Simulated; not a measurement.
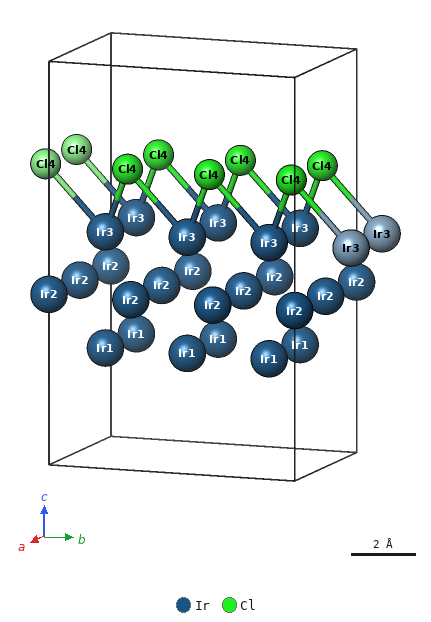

*The input geometry (ball-and-stick view of the 2 × 3 repeat of the cell, with the vacuum cut short, seen slightly off an axis; neighbours outside the cell are drawn fainter; atoms are numbered from 1 in the order of the input). An atom can appear more than once, as a periodic image.*

Run report: Ir$_{3}$Cl, geometry relaxation

System: Ir$_{3}$Cl (slab, 4 atoms in the cell).
Method: DFT PBE, scalar-relativistic, plane waves, PAW, PAW set soft_1, no spin polarisation.

The structure derives from an entry of the Crystallography Open Database. The input holds or restrains some coordinates. Forces given for the steps count only the free coordinates. Figures and captions count atoms from 1; the log counts them from 0 in places.

### What the program printed
```
Engine: dft, aarch64-unknown-linux-gnu
Pseudopotentials: kind: paw
Pseudopotential: Ir, paw, valence charge 17, recommended cutoff 420 eV (normal), [file]
Pseudopotential: Cl, paw, valence charge 7, recommended cutoff 420 eV (normal), [file]
Functional definition: PBE
  parameter kappa = 0.804
  parameter beta = 0.06672455060314922
  exchange = pbe_x(kappa = kappa, mu = beta*pi^2/3)
  correlation = pbe_c(beta = beta)
Crystal: 4 atoms, lattice volume = 143.718 Å³
Basis set: ecut = 420 eV, 2853 PW (Γ), exchange–correlation on 40×40×270 points (8 copies of the dense FFT grid, shifted against one another)
Bands: 35, of which v1, the nominal top of the filled ones, is band 29 counted from 1 (28 counted from 0)
Symmetry: 1 space group operations
Space group: P1 (ITA 1), of the structure as read, at distance tolerance 5.2e-5 Å
k-points: 52 of 100 (time reversal used)
Non-local potential: Ir, projectors of the file, l = 0: 3, l = 1: 2, l = 2: 2, l = 3: 1
Non-local potential: Cl, projectors of the file, l = 0: 2, l = 1: 2, l = 2: 1
PAW form: soft (Blöchl's): semilocal exchange-correlation on the pseudo side does not see the compensation charge
PAW one-centre angular grid: Ir, 590 points (default); XC on 64 Gauss nodes
PAW one-centre angular grid: Cl, 110 points (default); XC on 64 Gauss nodes
Initial density: superposition of atomic densities (neutral atoms: chi_scale 0, normalization atom)
Initial wavefunctions: pseudopotential atomic-orbital guess
Functional: x = pbe(κ = 0.804, μ = 0.2195149727645171), c = pbe(β = 0.06672455060314922)
SCF iter   1: F=—  HF=-36888.182472 eV  |F-HF|=—  |Δ(HF+E_count)|=         —  Δρ=2.98e-2  dr2=5.23e0  ethr=3.10e-3  p=-0.000 e·Å  D=-1.68e-7 V/Å  ΔV_dip=0.00 eV  dr2_dipole=1.32e0  V_vac-E_F(+/−)=6.47/6.47 eV  ⟨swp⟩=8.4  Hψ=9066  notcnv=0
efield: sawtooth ramp at fractional position 0.8398 (placed from the atoms, in the widest stretch of the axis that holds none; the zero of the levels goes with the place), width 0.0400; the density the first Hamiltonian is built on has a dipole p = -0.000 e·Å; the dipole correction subtracts the counter field D = -1.68e-7 V/Å, which shifts the + side's vacuum level by +0.00 eV against the − side's; the planar-averaged density in the ramp window peaks in size at 8.8e-7 e/Å³
preconditioner: auto → LDOS  [metal: Δε(μ)=0.017 eV  Ē_g=7.125 eV  σ=0.100 eV  W_gap=0.09  n_scr=26 (ndim 8)  ℏωp=18.1 eV  f_vac=0.524  D(μ)=2.73/eV (n_scr^D=10)  β→1.0]
SCF iter   2: F=—  HF=-36888.359576 eV  |F-HF|=—  |Δ(HF+E_count)|=   1.77e-1  Δρ=3.23e-2  dr2=5.58e0  ethr=3.10e-3  p=-0.011 e·Å  D=-1.41e-2 V/Å  ΔV_dip=0.27 eV  dr2_dipole=7.42e-1  V_vac-E_F(+/−)=5.06/4.79 eV  ⟨swp⟩=3.5  Hψ=4902  notcnv=0  defer=49
SCF iter   3: F=—  HF=-36887.680350 eV  |F-HF|=—  |Δ(HF+E_count)|=   6.79e-1  Δρ=3.69e-3  dr2=4.55e-2  ethr=3.10e-3  p=0.004 e·Å  D=4.92e-3 V/Å  ΔV_dip=-0.09 eV  dr2_dipole=1.67e-2  V_vac-E_F(+/−)=5.44/5.53 eV  ⟨swp⟩=2.5  Hψ=3513  notcnv=0  defer=49
SCF iter   4: F=—  HF=-36887.673995 eV  |F-HF|=—  |Δ(HF+E_count)|=   6.36e-3  Δρ=1.32e-3  dr2=2.35e-3  ethr=7.84e-5  p=-0.002 e·Å  D=-1.99e-3 V/Å  ΔV_dip=0.04 eV  dr2_dipole=5.96e-5  V_vac-E_F(+/−)=5.46/5.42 eV  ⟨swp⟩=2.5  Hψ=3502  notcnv=0  defer=48
SCF iter   5: F=—  HF=-36887.674375 eV  |F-HF|=—  |Δ(HF+E_count)|=   3.80e-4  Δρ=4.41e-4  dr2=7.50e-4  ethr=4.05e-6  p=-0.002 e·Å  D=-2.97e-3 V/Å  ΔV_dip=0.06 eV  dr2_dipole=3.89e-4  V_vac-E_F(+/−)=5.42/5.36 eV  ⟨swp⟩=2.6  Hψ=3554  notcnv=0  defer=48
SCF iter   6: F=—  HF=-36887.674388 eV  |F-HF|=—  |Δ(HF+E_count)|=   1.29e-5  Δρ=1.57e-4  dr2=7.92e-5  ethr=1.29e-6  p=-0.003 e·Å  D=-4.35e-3 V/Å  ΔV_dip=0.08 eV  dr2_dipole=2.74e-5  V_vac-E_F(+/−)=5.43/5.34 eV  ⟨swp⟩=2.1  Hψ=2650  notcnv=0  defer=48
SCF iter   7: F=-36887.674379 eV  HF=-36887.674384 eV  |F-HF|=5.23e-6  |Δ(HF+E_count)|=   3.87e-6  Δρ=4.54e-5  dr2=9.60e-6  ethr=2.69e-8  p=-0.004 e·Å  D=-5.04e-3 V/Å  ΔV_dip=0.10 eV  dr2_dipole=4.15e-9  V_vac-E_F(+/−)=5.43/5.33 eV  ⟨swp⟩=13.9  Hψ=10222  notcnv=0
SCF 1 converged in 7 iterations: F = -36887.674379 eV  dr2 = 9.60e-6
  greatest PAW one-centre occupation: 1.000 electrons in one spin orbital (limit 2), on the Ir atom at site 1 (counted from 0), in its partial waves of l = 0
relax step   1: F+E_penalty+E_count = -36887.67437854 eV  Δ(F+E_penalty+E_count) = +0.000e0 eV  max|allowed force component| = 3.380e-1 eV/Å  Δτ_max = 0.0000 Å  (7 SCF iters, dr2 threshold 1.56e-5 eV, accepted)
Initial density: handed on by an earlier stage of this run
Initial wavefunctions: those handed on with the density
iter 1 solved again at ethr=1.77e-5 eV; its pass at ethr=3.10e-3 eV (dr2=1.03e-2 eV) is discarded
SCF iter   1: F=—  HF=-36887.682156 eV  |F-HF|=—  |Δ(HF+E_count)|=         —  Δρ=1.30e-3  dr2=1.07e-2  ethr=1.77e-5  p=-0.004 e·Å  D=-5.04e-3 V/Å  ΔV_dip=0.10 eV  dr2_dipole=5.66e-3  V_vac-E_F(+/−)=5.43/5.34 eV  ⟨swp⟩=2.0  Hψ=5822  notcnv=0  defer=50
efield: sawtooth ramp at fractional position 0.8398 (handed on by an earlier solve), width 0.0400; the density the first Hamiltonian is built on has a dipole p = -0.004 e·Å; the dipole correction subtracts the counter field D = -5.04e-3 V/Å, which shifts the + side's vacuum level by +0.10 eV against the − side's; the planar-averaged density in the ramp window peaks in size at 1.8e-6 e/Å³
preconditioner: auto → LDOS  [metal: Δε(μ)=0.035 eV  Ē_g=6.944 eV  σ=0.100 eV  W_gap=0.20  n_scr=26 (ndim 8)  ℏωp=18.1 eV  f_vac=0.527  D(μ)=3.24/eV (n_scr^D=12)  β→1.0]
SCF iter   2: F=—  HF=-36887.682084 eV  |F-HF|=—  |Δ(HF+E_count)|=   7.23e-5  Δρ=7.67e-4  dr2=2.46e-3  ethr=1.77e-5  p=-0.008 e·Å  D=-1.03e-2 V/Å  ΔV_dip=0.20 eV  dr2_dipole=1.03e-3  V_vac-E_F(+/−)=5.51/5.31 eV  ⟨swp⟩=2.1  Hψ=2558  notcnv=0  defer=50
SCF iter   3: F=—  HF=-36887.681732 eV  |F-HF|=—  |Δ(HF+E_count)|=   3.52e-4  Δρ=2.33e-4  dr2=1.67e-4  ethr=4.24e-6  p=-0.006 e·Å  D=-7.48e-3 V/Å  ΔV_dip=0.14 eV  dr2_dipole=1.32e-5  V_vac-E_F(+/−)=5.46/5.32 eV  ⟨swp⟩=2.2  Hψ=2668  notcnv=0  defer=50
iter 4 did not close the SCF: its close was put off until two iterations running show no level that it waits for move by more than its bar (scf_convergence_deferred on its scf_iter line)
SCF iter   4: F=-36887.681684 eV  HF=-36887.681687 eV  |F-HF|=3.38e-6  |Δ(HF+E_count)|=   4.48e-5  Δρ=4.03e-5  dr2=4.09e-6  ethr=1.23e-8  p=-0.006 e·Å  D=-8.04e-3 V/Å  ΔV_dip=0.15 eV  dr2_dipole=1.45e-6  V_vac-E_F(+/−)=5.47/5.32 eV  ⟨swp⟩=11.5  Hψ=11410  notcnv=0
SCF iter   5: F=-36887.681688 eV  HF=-36887.681688 eV  |F-HF|=7.21e-9  |Δ(HF+E_count)|=   7.50e-7  Δρ=1.12e-5  dr2=3.19e-7  ethr=7.05e-9  p=-0.006 e·Å  D=-8.12e-3 V/Å  ΔV_dip=0.16 eV  dr2_dipole=8.70e-9  V_vac-E_F(+/−)=5.47/5.31 eV  ⟨swp⟩=5.1  Hψ=7528  notcnv=0
SCF 2 converged in 5 iterations: F = -36887.681688 eV  dr2 = 3.19e-7
relax step   2: F+E_penalty+E_count = -36887.68168814 eV  Δ(F+E_penalty+E_count) = -7.310e-3 eV  max|allowed force component| = 9.205e-2 eV/Å  Δτ_max = 0.0344 Å  (5 SCF iters, dr2 threshold 7.14e-6 eV, accepted)
SCF iter   1: F=—  HF=-36887.682444 eV  |F-HF|=—  |Δ(HF+E_count)|=         —  Δρ=5.11e-4  dr2=1.60e-3  ethr=2.92e-5  p=-0.006 e·Å  D=-8.12e-3 V/Å  ΔV_dip=0.16 eV  dr2_dipole=8.28e-4  V_vac-E_F(+/−)=5.47/5.32 eV  ⟨swp⟩=2.0  Hψ=3631  notcnv=0  defer=43
efield: sawtooth ramp at fractional position 0.8398 (handed on by an earlier solve), width 0.0400; the density the first Hamiltonian is built on has a dipole p = -0.006 e·Å; the dipole correction subtracts the counter field D = -8.12e-3 V/Å, which shifts the + side's vacuum level by +0.16 eV against the − side's; the planar-averaged density in the ramp window peaks in size at 2.2e-6 e/Å³
preconditioner: auto → LDOS  [metal: Δε(μ)=0.017 eV  Ē_g=6.929 eV  σ=0.100 eV  W_gap=0.10  n_scr=26 (ndim 8)  ℏωp=18.1 eV  f_vac=0.526  D(μ)=3.20/eV (n_scr^D=12)  β→1.0]
SCF iter   2: F=—  HF=-36887.682415 eV  |F-HF|=—  |Δ(HF+E_count)|=   2.90e-5  Δρ=3.00e-4  dr2=4.02e-4  ethr=2.77e-6  p=-0.008 e·Å  D=-1.01e-2 V/Å  ΔV_dip=0.19 eV  dr2_dipole=1.66e-4  V_vac-E_F(+/−)=5.50/5.31 eV  ⟨swp⟩=2.0  Hψ=2994  notcnv=0  defer=43
SCF iter   3: F=—  HF=-36887.682359 eV  |F-HF|=—  |Δ(HF+E_count)|=   5.60e-5  Δρ=9.07e-5  dr2=2.54e-5  ethr=6.93e-7  p=-0.007 e·Å  D=-8.98e-3 V/Å  ΔV_dip=0.17 eV  dr2_dipole=1.69e-6  V_vac-E_F(+/−)=5.48/5.31 eV  ⟨swp⟩=2.3  Hψ=2687  notcnv=0  defer=43
SCF iter   4: F=—  HF=-36887.682340 eV  |F-HF|=—  |Δ(HF+E_count)|=   1.82e-5  Δρ=1.54e-5  dr2=5.65e-7  ethr=4.39e-8  p=-0.007 e·Å  D=-9.18e-3 V/Å  ΔV_dip=0.18 eV  dr2_dipole=1.82e-7  V_vac-E_F(+/−)=5.49/5.31 eV  ⟨swp⟩=3.0  Hψ=3285  notcnv=0  defer=43
SCF iter   5: F=-36887.682341 eV  HF=-36887.682341 eV  |F-HF|=4.24e-8  |Δ(HF+E_count)|=   2.72e-7  Δρ=4.58e-6  dr2=3.84e-8  ethr=1.72e-10  p=-0.007 e·Å  D=-9.21e-3 V/Å  ΔV_dip=0.18 eV  dr2_dipole=3.32e-10  V_vac-E_F(+/−)=5.49/5.31 eV  ⟨swp⟩=12.0  Hψ=9815  notcnv=0
SCF 3 converged in 5 iterations: F = -36887.682341 eV  dr2 = 3.84e-8
relax step   3: F+E_penalty+E_count = -36887.68234070 eV  Δ(F+E_penalty+E_count) = -6.526e-4 eV  max|allowed force component| = 4.138e-3 eV/Å  Δτ_max = 0.0137 Å  (5 SCF iters, accepted)
```

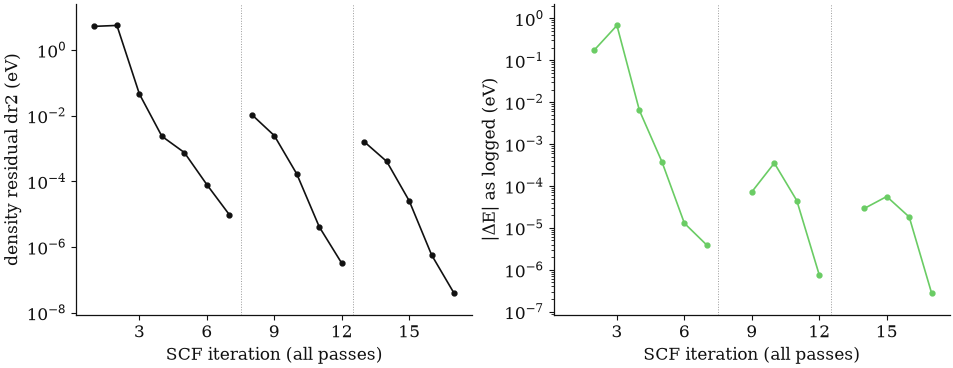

*Convergence of the self-consistent field: density residual dr2 and size of the energy change against the SCF iteration. The dotted lines part the SCF passes of the relaxation: geometry steps, rejected trials and re-solves on a re-selected basis.*

The passes take 7, 5 and 5 iterations.

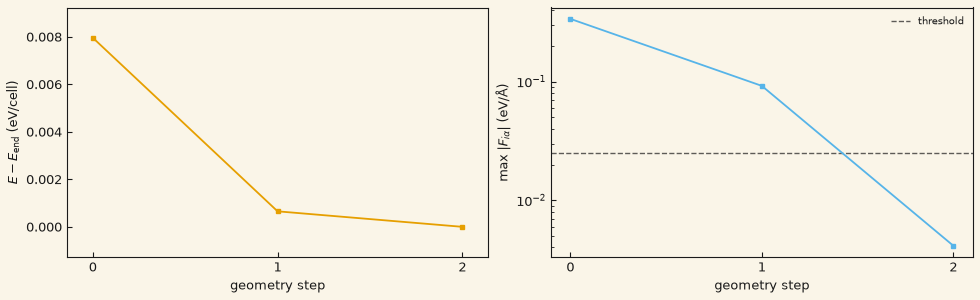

*Progress of the restrained relaxation, step by step (the first geometry is step 0 here and step 1 in the log).*

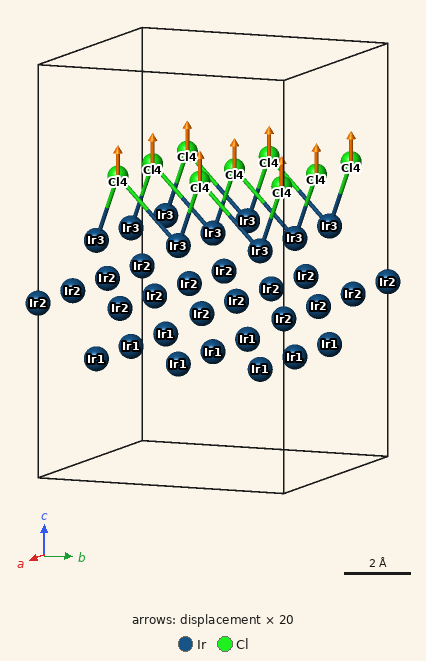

*The starting structure with the displacements as orange arrows, magnified 20 times (ball-and-stick view of the 3 × 3 repeat of the cell, with the vacuum cut short, seen slightly off an axis).*

The largest move is that of Cl4, 0.048 Å. Ir stays in place. The cell stays as it was. Distances before and after: Ir3–Cl4 2.353 → 2.397 Å. After 2 geometry steps the energy has fallen by 8.0 meV per cell of the calculation. The largest force component goes from 0.34 to 0.0041 eV/Å. (Atoms are counted from 1 in the order of the input.)

```
SCF converged after 5 iterations
Free energy (F): -36887.682341 eV
Harris-Foulkes:  -36887.682341 eV  (|F-HF|=4.24e-8)
Internal energy: -36887.666364 eV  (E = F + TS)
E sigma→0 (E₀):  -36887.674352 eV
Entropy (-TS):   -0.015977 eV (-3.994 meV/atom)
Fermi energy:    5.249136 eV
Dipole field:    D = -0.009240 V/Å  (p = -0.007339 e·Å, saw-weighted, corrected)
Work function:   Φ+ = 5.4871 eV   Φ− = 5.3098 eV
Levels:          The Fermi level and band energies are counted from a zero that moves with the ramp; work functions are not
--- Per-component energies (eV) ---
  E_band       = -1283.485025
  E_kinetic    = 1772.617251
  E_local      = -58511.908701  (includes V_loc(G=0)·N_el)
  E_nonlocal   = 602.422295
  E_hartree    = 28291.180176
  E_xc         = -796.044255
  E_vxc        = -883.595247  (∫ρ·V_xc dr)
  E_paw        = -28454.828174  (= ΣΔE_a)
  E_vpaw       = -845.043558  (= ΣTr[D̂ρ^β])
  E_aug_tail   = 0.001170  (compensation charges beyond the density's cutoff)
  E_efield     = 0.000034  (sawtooth field / dipole correction)
  E_vefield    = -0.308698  (∫n·V_field dr)
  E_ewald      = 20208.893838
  E_smearing   = -0.015977  (= −TS)
  E_closure    = -0.000000  (closes the sum)
  Σ components = -36887.682341   (vs F -36887.682341, Δ=0.00e0)
--- Forces (eV/Å), atoms counted from 1 ---
  atom   1  Ir     0.01335826    -0.06217225    -0.05870469
  atom   2  Ir     0.06471893     0.14397799    -0.24645541
  atom   3  Ir     0.49423488    -0.05225232     0.30093835
  atom   4  Cl    -0.57232009    -0.02955693     0.00413819
  max |Σ_I F_I| component: 8.36e-5 eV/Å
--- Band table (eV; the first three rows and the last of 52) ---
  k-point 0: bands = ["-87.7713", "-87.2117", "-86.7250", "-44.6650", "-44.4413", "-44.4258", "-44.0907", "-43.8048", "-43.7619", "-43.4582", "-43.3893", "-43.3722", "-11.6596", "-4.6211", "-2.1807", "-1.7590", "-1.5527", "-0.0960", "0.2589", "1.4691", "1.9956", "2.0111", "3.2944", "3.8525", "4.0130", "4.1085", "4.2179", "5.0364", "5.1588", "5.6005", "6.0515", "6.2678", "6.2936", "6.3761", "9.6500"]
  k-point 1: bands = ["-87.7693", "-87.2100", "-86.7232", "-44.6585", "-44.4750", "-44.4347", "-44.0860", "-43.8383", "-43.7599", "-43.4577", "-43.4196", "-43.3720", "-11.5465", "-4.3575", "-1.9665", "-1.5783", "-1.3461", "-0.0998", "0.3826", "1.5913", "1.9151", "2.0548", "2.7865", "3.5136", "3.8129", "4.1874", "4.3989", "4.6941", "5.0297", "5.3227", "5.4482", "6.0906", "6.4275", "7.3781", "10.0244"]
  k-point 2: bands = ["-87.7638", "-87.2054", "-86.7184", "-44.6458", "-44.5871", "-44.4219", "-44.0870", "-43.9182", "-43.7548", "-43.5159", "-43.4433", "-43.3666", "-11.2297", "-3.6612", "-1.6178", "-1.2469", "-0.6482", "-0.1215", "0.8732", "1.4757", "1.9337", "2.0834", "2.1240", "2.8419", "3.3340", "3.6985", "4.3235", "4.5406", "4.6608", "5.2411", "5.6979", "5.8949", "6.4969", "8.4027", "10.8319"]
  k-point 51: bands = ["-87.7301", "-87.1741", "-86.6865", "-44.8130", "-44.7939", "-44.4714", "-44.1873", "-44.1013", "-44.0255", "-43.7226", "-43.7037", "-43.4241", "-8.8467", "-2.0945", "-1.4552", "-1.2797", "-1.2001", "-0.2210", "-0.1131", "0.3138", "1.0630", "1.7164", "2.7233", "4.4981", "5.0333", "5.3862", "5.5576", "6.2241", "6.4748", "7.0568", "7.4580", "8.7736", "9.3273", "11.5035", "13.2348"]
--- Relaxed structure (3 steps of the walk, 3 accepted, 0 SCFs on fresh bases) ---
  F+E_penalty+E_count = -36887.68234070 eV   max|allowed force component| = 4.138e-3 eV/Å
  atoms:
    - { symbol: Ir, position: [0.5, 0.5, 0.2084599582] }
    - { symbol: Ir, position: [0.0, 0.0, 0.3045662601] }
    - { symbol: Ir, position: [0.5, 0.5, 0.4006776202] }
    - { symbol: Cl, position: [0.6666666667, 0.8333333333000001, 0.5137176038032122] }
```

### Trajectory as extended XYZ (Å, eV, eV/Å), 3 frames, from step=1 to step=3
```
4
Lattice="2.7368 0.0000 0.0000 0.0000 2.7368 0.0000 0.0000 0.0000 19.1883" Properties=species:S:1:pos:R:3:forces:R:3 step=1 energy=-36887.67438
Ir    1.3684    1.3684    4.0000    0.0136  -0.0813  -0.0693
Ir    0.0000    0.0000    5.8441    0.0516   0.1505  -0.2829
Ir    1.3684    1.3684    7.6883    0.5048  -0.1747   0.0146
Cl    1.8245    2.2806    9.8093   -0.5700   0.1056   0.3380
4
Lattice="2.7368 0.0000 0.0000 0.0000 2.7368 0.0000 0.0000 0.0000 19.1883" Properties=species:S:1:pos:R:3:forces:R:3 step=2 energy=-36887.68169
Ir    1.3684    1.3684    4.0000    0.0134  -0.0673  -0.0620
Ir    0.0000    0.0000    5.8441    0.0613   0.1457  -0.2561
Ir    1.3684    1.3684    7.6883    0.4980  -0.0838   0.2259
Cl    1.8245    2.2806    9.8437   -0.5728   0.0054   0.0921
4
Lattice="2.7368 0.0000 0.0000 0.0000 2.7368 0.0000 0.0000 0.0000 19.1883" Properties=species:S:1:pos:R:3:forces:R:3 step=3 energy=-36887.68234
Ir    1.3684    1.3684    4.0000    0.0134  -0.0622  -0.0587
Ir    0.0000    0.0000    5.8441    0.0647   0.1440  -0.2465
Ir    1.3684    1.3684    7.6883    0.4942  -0.0523   0.3009
Cl    1.8245    2.2806    9.8574   -0.5723  -0.0296   0.0041
```

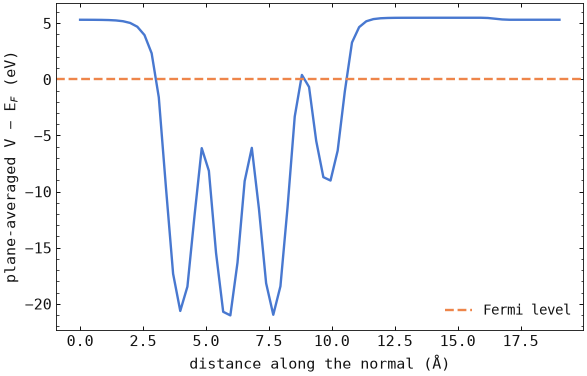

*Plane average of the electrostatic potential energy of an electron across the cell, from the Fermi level.*

The vacuum level lies 5.49 eV above the Fermi level on the upper side and 5.31 eV on the lower.

This output came from the following input.

### Input
```yaml
crystal:
  lattice:
    - [2.7367600872, 0.0, 0.0]
    - [0.0, 2.7367600872, 0.0]
    - [0.0, 0.0, 19.1883373425]
  atoms:
    - { symbol: Ir, position: [0.5, 0.5, 0.2084599582] }
    - { symbol: Ir, position: [0.0, 0.0, 0.3045662601] }
    - { symbol: Ir, position: [0.5, 0.5, 0.4006776202] }
    - { symbol: Cl, position: [0.6666666667, 0.8333333333, 0.5112104899] }
basis:
  ecutwfc: 420
kpoints:
  mp_grid: { grid: [10, 10, 1] }
hamiltonian:
  xc: pbe
  pseudopotentials: { kind: paw, paw: { folder: soft_1 } }
scf:
  occupations: { method: gaussian, width: 0.1 }
output:
  forces: true
  eigenvalues: true
relax:
  adjacent_minimum: "off"
  f_tol: 0.025
  max_steps: 16
  constraints: [{ sites: [0, 1, 2] }, { sites: [3], fix: xy }]
efield:
  axis: 3
  dipole_correction: true
  ramp_width: 0.04
```

Command:
```bash
dft run input.yaml --threads 1 --pin off --max-ram 3072MiB --backend cpu --events-out ev --progress --plain --runs-dir out
```

### Summary

```tsv
quantity	value
outcome	converged under the restraints of the input
electrons treated	58
free energy	−36887.6823 eV
work function, top face	5.49 eV
work function, bottom face	5.31 eV
Fermi energy	5.249 eV
gap on the k-point mesh	none (metallic)
final volume	143.72 Å³
work function (upper face)	5.49 eV
largest force (length of the vector) at the end, held atoms and coordinates included	0.581 eV/Å
hardware	1 thread of Arm Neoverse V2, 24 GiB of memory available, shared host
wall time	65 s
peak memory	0.46 GiB
```

Spin–orbit coupling is left out, which matters for Ir.
